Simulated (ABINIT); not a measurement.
## A GW run on Ag2S (P2_1/c) in ABINIT, with inputs changed

What do changed inputs do to GW on Ag2S (P2_1/c)?

Calculated with ABINIT 10.8.3; LDA and many-body steps on it, plane waves.

### Step 1. Starting point

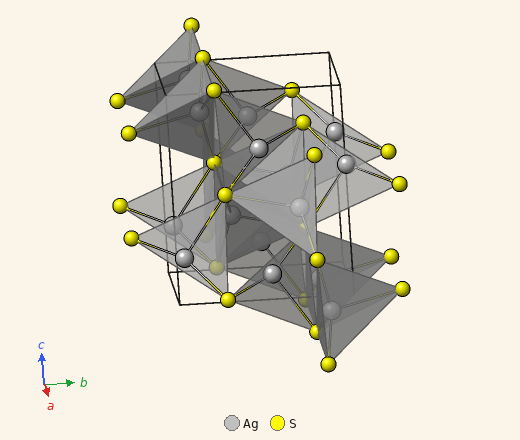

Start, viewed slightly off an axis; silver light grey, sulfur yellow. 2×1×1 cells are drawn. Some periodic images of atoms are drawn too.

Structure file:

```cif
data_structure
_symmetry_space_group_name_H-M 'P2_1/c'
_symmetry_Int_Tables_number 14
_cell_length_a 4.2310
_cell_length_b 6.9300
_cell_length_c 8.2904
_cell_angle_alpha 90.000
_cell_angle_beta 110.698
_cell_angle_gamma 90.000
_cell_volume 227.39
loop_
_atom_site_label
_atom_site_type_symbol
_atom_site_symmetry_multiplicity
_atom_site_Wyckoff_symbol
_atom_site_fract_x
_atom_site_fract_y
_atom_site_fract_z
_atom_site_occupancy
Ag1 Ag 4 e 0.45620 0.98310 0.69250 1
Ag2 Ag 4 e 0.85350 0.67870 0.56380 1
S1 S 4 e 0.23880 0.76200 0.86940 1
```

The cell and positions come from the Crystallography Open Database and are kept as given unless a step says otherwise.

### Step 2. Screening, 2×2×2 mesh, 238 bands, screening to 114.3 eV

This step: ABINIT 10.8.3; RPA screening on LDA, plane waves, norm-conserving pseudopotentials.

The RPA dielectric matrix is built and inverted for each q.

run.abi

```
acell 3*1.0 Angstrom
rprim 
  4.231000000000 0.000000000000 0.000000000000
  0.000000000000 6.930000000000 -0.000000000000
  -2.930223643900 -0.000000000000 7.755264427900
ntypat 2
znucl 47 16
natom 12
typat 1 1 1 1 1 1 1 1 2 2 2 2
xred 
  0.456200000000 0.983100000000 0.692500000000
  0.543800000000 0.483100000000 0.807500000000
  0.543800000000 0.016900000000 0.307500000000
  0.456200000000 0.516900000000 0.192500000000
  0.853500000000 0.678700000000 0.563800000000
  0.146500000000 0.178700000000 0.936200000000
  0.146500000000 0.321300000000 0.436200000000
  0.853500000000 0.821300000000 0.063800000000
  0.238800000000 0.762000000000 0.869400000000
  0.761200000000 0.262000000000 0.630600000000
  0.761200000000 0.238000000000 0.130600000000
  0.238800000000 0.738000000000 0.369400000000
pp_dirpath "pseudos"
pseudos "Ag.upf, S.upf"
ecut 39
ngkpt 2 2 2
nshiftk 1
shiftk 0 0 0
kptopt 1
chksymbreak 0
istwfk *1
occopt 1
irdwfk 1
optdriver 3
nband 238
ecuteps 4.2
inclvkb 2
awtr 1
symchi 1
indata_prefix "in"
outdata_prefix "out"
tmpdata_prefix "tmp"
gwmem 10
```

Command:

```
$ OMP_NUM_THREADS=1 mpirun -n 16 abinit run.abi > log
```

The program printed:

```text
.Version 10.8.3 of ABINIT. v10.8.2 released Aug 2026.

 Symmetries : space group P2_1/c (# 14); Bravais mP (primitive monocl.)
[... echo of the input left out ...]
== DATASET  1 ==================================================================
-   mpi_nproc: 16, omp_nthreads: 1 (-1 if OMP is not activated)

--- !DatasetInfo
iteration_state: {dtset: 1, }
dimensions: {natom: 12, nkpt: 8, mband: 238, nsppol: 1, nspinor: 1, nspden: 1, mpw: 17888, }
cutoff_energies: {ecut:  39.0, pawecutdg:  -1.0, }
electrons: {nelect:   1.76000000E+02, charge:   0.00000000E+00, occopt:   1.00000000E+00, tsmear:   1.00000000E-02, }

 SCREENING: Calculation of the susceptibility and dielectric matrices

 Based on a program developped by R.W. Godby, V. Olevano, G. Onida, and L. Reining.
 Incorporated in ABINIT by V. Olevano, G.-M. Rignanese, and M. Torrent.
.Using double precision arithmetic ; gwpc =  8

[... cell and pseudopotentials left out ...]
--------------------------------------------------------------------------------

 ==== K-mesh for the wavefunctions ====
 Number of points in the irreducible wedge :     8
[... list of points left out ...]
 Together with  4 symmetry operations and time-reversal symmetry
 yields     8 points in the full Brillouin Zone.

 ==== Q-mesh for the screening function ====
 Number of points in the irreducible wedge :     8
[... list of points left out ...]
 Together with  4 symmetry operations and time-reversal symmetry
 yields     8 points in the full Brillouin Zone.

 setmesh: FFT mesh size selected  =    27x   50x   60
          total number of points  =        81000

 vcoul_init : cutoff-mode = AUXILIARY_FUNCTION
 q-points for optical limit:   1
     1)      0.000010    0.000020    0.000030

- screening: taking advantage of time-reversal symmetry
- Maximum band index for partially occupied states nbvw = 88
- Remaining bands to be divided among processors   nbcw = 150
- Number of bands treated by each node ~9

 Number of electrons calculated from density =  176.0000; Expected =  176.0000
 average of density, n =  0.114695
 r_s =    1.2768
 omega_plasma =   32.6683 [eV]

 calculating chi0 at frequencies [eV] :
  1    0.000000E+00    0.000000E+00
  2    0.000000E+00    3.266835E+01

--------------------------------------------------------------------------------
  q-point number  1        q = ( 0.000000, 0.000000, 0.000000) [r.l.u.]
--------------------------------------------------------------------------------
[... chi0 elements left out ...]
 For q-point:  0.000010 0.000020 0.000030
  dielectric constant =  30.5308
  dielectric constant without local fields =  32.4189

  Average fulfillment of the sum rule on Im[epsilon] for q-point    1 :     37.57  [%]
[... wings left out ...]
  q-point number  2        q = ( 0.500000, 0.000000, 0.000000) [r.l.u.]
--------------------------------------------------------------------------------
[... chi0 elements left out ...]
  Average fulfillment of the sum rule on Im[epsilon] for q-point    2 :     38.61  [%]

 [... 6 further q-points ...]
```

It took 7.5 min on 16 MPI ranks of Arm Neoverse V1, shared host; peak memory 8.7 GiB; 2 h of CPU time.

This step gave:

```yaml
eps_infinity_with_local_fields_on_this_mesh_along_the_program_s_q_direction: 30.53
the_same_without_local_fields: 32.42
plasma_frequency: 32.67 eV
plane_waves_in_the_screening_matrix: 631
```

Local fields lower ε∞ by 6 %. On a Γ-centred mesh this coarse the value itself is usually too large, while a short band sum pulls it down.

### Step 3. Base

The self-energy is evaluated for the states that the input lists, and the levels follow from it, in one-shot runs by the linearised quasiparticle equation.

This step: G0W0 on LDA, plane waves, norm-conserving pseudopotentials.

Edit run.abi of step 2 so:

```diff
@@ -33,8 +33,15 @@
 irdwfk 1
-optdriver 3
+optdriver 4
 nband 238
+gwcalctyp 0
+ecutsigx 39
+symsigma 1
+nkptgw 1
+kptgw 
+  0.0000000000 0.0000000000 0.0000000000
+bdgw 
+  87 90
 ecuteps 4.2
-inclvkb 2
-awtr 1
-symchi 1
+irdscr 1
+ppmodel 1
 indata_prefix "in"
```

The program printed:

```text
.Version 10.8.3 of ABINIT. v10.8.2 released Aug 2026.

 Symmetries : space group P2_1/c (# 14); Bravais mP (primitive monocl.)
[... echo of the input left out ...]
== DATASET  1 ==================================================================
-   mpi_nproc: 16, omp_nthreads: 1 (-1 if OMP is not activated)

--- !DatasetInfo
iteration_state: {dtset: 1, }
dimensions: {natom: 12, nkpt: 8, mband: 238, nsppol: 1, nspinor: 1, nspden: 1, mpw: 17888, }
cutoff_energies: {ecut:  39.0, pawecutdg:  -1.0, }
electrons: {nelect:   1.76000000E+02, charge:   0.00000000E+00, occopt:   1.00000000E+00, tsmear:   1.00000000E-02, }

 SIGMA: Calculation of the GW corrections

 Based on a program developped by R.W. Godby, V. Olevano, G. Onida, and L. Reining.
 Incorporated in ABINIT by V. Olevano, G.-M. Rignanese, and M. Torrent.
.Using double precision arithmetic ; gwpc =  8

[... cell and pseudopotentials left out ...]
--------------------------------------------------------------------------------

 ==== K-mesh for the wavefunctions ====
 Number of points in the irreducible wedge :     8
[... list of points left out ...]
 Together with  4 symmetry operations and time-reversal symmetry
 yields     8 points in the full Brillouin Zone.

 ==== Q-mesh for screening function ====
 Number of points in the irreducible wedge :     8
[... list of points left out ...]
 Together with  4 symmetry operations and time-reversal symmetry
 yields     8 points in the full Brillouin Zone.

 vcoul_init : cutoff-mode = AUXILIARY_FUNCTION
 q-points for optical limit:   1
     1)      0.000010    0.000020    0.000030
 setmesh: FFT mesh size selected  =    48x   80x   90
          total number of points  =       345600

 Number of electrons calculated from density =  176.0000; Expected =  176.0000
 average of density, n =  0.114695
 r_s =    1.2768
 omega_plasma =   32.6683 [eV]

 === KS Band Gaps ===
  >>>> For spin  1
   Minimum direct gap =   0.5989 [eV], located at k-point      :   0.0000  0.0000  0.0000
   Fundamental gap    =   0.5989 [eV], Top of valence bands at :   0.0000  0.0000  0.0000
                                       Bottom of conduction at :   0.0000  0.0000  0.0000
 SIGMA fundamental parameters:
 PLASMON POLE MODEL  1
 number of plane-waves for SigmaX                17831
 number of plane-waves for SigmaC and W            631
 number of plane-waves for wavefunctions         17831
 number of bands                                   238
 number of independent spin polarizations            1
 number of spinorial components                      1
 number of k-points in IBZ                           8
 number of q-points in IBZ                           8
 number of symmetry operations                       4
 number of k-points in BZ                            8
 number of q-points in BZ                            8
 number of frequencies for dSigma/dE                 9
 frequency step for dSigma/dE [eV]                0.25
 number of omega for Sigma on real axis              0
 max omega for Sigma on real axis  [eV]           0.00
 zcut for avoiding poles [eV]                     0.10

 EPSILON^-1 parameters (SCR file):
 dimension of the eps^-1 matrix on file            631
 dimension of the eps^-1 matrix used               631
 number of plane-waves for wavefunctions         17831
 number of bands                                   238
 number of q-points in IBZ                           8
 number of frequencies                               2
 number of real frequencies                          1
 number of imag frequencies                          1

 matrix elements of self-energy operator (all in [eV])

 Perturbative Calculation

--- !SelfEnergy_ee
iteration_state: {dtset: 1, }
kpoint     : [   0.000,    0.000,    0.000, ]
spin       : 1
KS_gap     :    0.599
QP_gap     :    0.961
Delta_QP_KS:    0.363
data: !SigmaeeData |
     Band     E0 <VxcDFT>   SigX SigC(E0)      Z dSigC/dE  Sig(E)    E-E0       E
       87   7.115 -19.201 -22.420   3.585   0.789  -0.268 -18.912   0.289   7.404
       88   7.206 -18.795 -21.350   3.000   0.791  -0.264 -18.443   0.352   7.557
       89   7.805 -18.430 -16.909  -0.625   0.797  -0.255 -17.716   0.714   8.519
       90   8.089 -13.330  -9.422  -2.719   0.817  -0.224 -12.359   0.971   9.060

== END DATASET(S) ==============================================================
================================================================================

 -outvars: echo values of variables after computation  --------
           etotal      0.0000000000E+00
            nband         238
             nkpt           8
          spgroup          14
 [... the other variables as echoed above ...]

 Calculation completed.
```

Run time: 18 s. Hardware: 16 MPI ranks; peak memory 5.9 GiB; 4.7 min of CPU time.

Numbers from this step:

- G0W0 gap on the points computed: 0.9620 eV
- starting gap on the mesh: 0.5989 eV
- k of the valence top: 0, 0, 0
- k of the conduction bottom: 0, 0, 0
- Z at the valence top: 0.791
- Z at the conduction bottom: 0.797
- least direct G0W0 gap on the computed points: 0.9620 eV

The gap on the mesh goes from 0.60 eV to 0.96 eV, a correction of +0.36 eV.

### Step 4. Exchange cutoff

Edit run.abi of step 3 so:

```diff
@@ -36,3 +36,3 @@
 gwcalctyp 0
-ecutsigx 39
+ecutsigx 5.8
 symsigma 1
```

The program printed:

```text
.Version 10.8.3 of ABINIT. v10.8.2 released Aug 2026.

 Symmetries : space group P2_1/c (# 14); Bravais mP (primitive monocl.)
[... echo of the input left out ...]
== DATASET  1 ==================================================================
-   mpi_nproc: 16, omp_nthreads: 1 (-1 if OMP is not activated)

--- !DatasetInfo
iteration_state: {dtset: 1, }
dimensions: {natom: 12, nkpt: 8, mband: 238, nsppol: 1, nspinor: 1, nspden: 1, mpw: 17888, }
cutoff_energies: {ecut:  39.0, pawecutdg:  -1.0, }
electrons: {nelect:   1.76000000E+02, charge:   0.00000000E+00, occopt:   1.00000000E+00, tsmear:   1.00000000E-02, }

 SIGMA: Calculation of the GW corrections

 Based on a program developped by R.W. Godby, V. Olevano, G. Onida, and L. Reining.
 Incorporated in ABINIT by V. Olevano, G.-M. Rignanese, and M. Torrent.
.Using double precision arithmetic ; gwpc =  8

[... cell and pseudopotentials left out ...]
--------------------------------------------------------------------------------

 ==== K-mesh for the wavefunctions ====
 Number of points in the irreducible wedge :     8
[... list of points left out ...]
 Together with  4 symmetry operations and time-reversal symmetry
 yields     8 points in the full Brillouin Zone.

 ==== Q-mesh for screening function ====
 Number of points in the irreducible wedge :     8
[... list of points left out ...]
 Together with  4 symmetry operations and time-reversal symmetry
 yields     8 points in the full Brillouin Zone.

 vcoul_init : cutoff-mode = AUXILIARY_FUNCTION
 q-points for optical limit:   1
     1)      0.000010    0.000020    0.000030
 setmesh: FFT mesh size selected  =    30x   54x   60
          total number of points  =        97200

 Number of electrons calculated from density =  176.0000; Expected =  176.0000
[...]
number of k-points in IBZ                           8
 number of q-points in IBZ                           8
 number of symmetry operations                       4
 number of k-points in BZ                            8
 number of q-points in BZ                            8
 number of frequencies for dSigma/dE                 9
 frequency step for dSigma/dE [eV]                0.25
 number of omega for Sigma on real axis              0
 max omega for Sigma on real axis  [eV]           0.00
 zcut for avoiding poles [eV]                     0.10

 EPSILON^-1 parameters (SCR file):
 dimension of the eps^-1 matrix on file            631
 dimension of the eps^-1 matrix used               631
 number of plane-waves for wavefunctions         17831
 number of bands                                   238
 number of q-points in IBZ                           8
 number of frequencies                               2
 number of real frequencies                          1
 number of imag frequencies                          1

 matrix elements of self-energy operator (all in [eV])

 Perturbative Calculation

--- !SelfEnergy_ee
iteration_state: {dtset: 1, }
kpoint     : [   0.000,    0.000,    0.000, ]
spin       : 1
KS_gap     :    0.599
QP_gap     :    0.977
Delta_QP_KS:    0.378
data: !SigmaeeData |
     Band     E0 <VxcDFT>   SigX SigC(E0)      Z dSigC/dE  Sig(E)    E-E0       E
       87   7.115 -19.201 -20.207   3.585   0.789  -0.268 -17.167   2.034   9.149
       88   7.206 -18.795 -19.266   3.000   0.791  -0.264 -16.794   2.001   9.206
       89   7.805 -18.430 -14.821  -0.625   0.797  -0.255 -16.052   2.379  10.183
       90   8.089 -13.330  -8.468  -2.719   0.817  -0.224 -11.579   1.750   9.839

== END DATASET(S) ==============================================================
================================================================================

 -outvars: echo values of variables after computation  --------
           etotal      0.0000000000E+00
            nband         238
             nkpt           8
          spgroup          14
 [... the other variables as echoed above ...]

 Calculation completed.
```

The job ended after 14 s (16 MPI ranks; peak memory 5.3 GiB).

Numbers from this step:

```
G0W0 gap on the points computed              : 0.6330 eV
starting gap on the mesh                     : 0.5989 eV
k of the valence top                         : 0, 0, 0
k of the conduction bottom                   : 0, 0, 0
Z at the valence top                         : 0.791
Z at the conduction bottom                   : 0.817
least direct G0W0 gap on the computed points : 0.6330 eV
```

[end of part 1 of 2]

[Paths, hosts, dates, memory and timing lines, banners, echoed tables and standing remarks are left out of the program output.]

[Logs are printed without paths, hosts, clocks, repeated set-up lines and the standing remarks that a program may print on its own settings, such as how far it seeks lower states.]

[Runs of the session that timed out or met a known fault of the program may be left out.]

[Hosts, paths, dates, database ids (printed as entryN), source tags and the programs' standing remarks are cut or masked in the printed files.]

[G0W0 gaps are taken among the corrected bands and points alone; a level outside them can change the order at an edge.]

[Where the unnamed code stands beside ABINIT at settings called matched, ABINIT's density can come from a denser mesh and the files from another edition; pairs whose starting gaps differed by over 0.03 eV were left out, so agreement reads better than it is.]
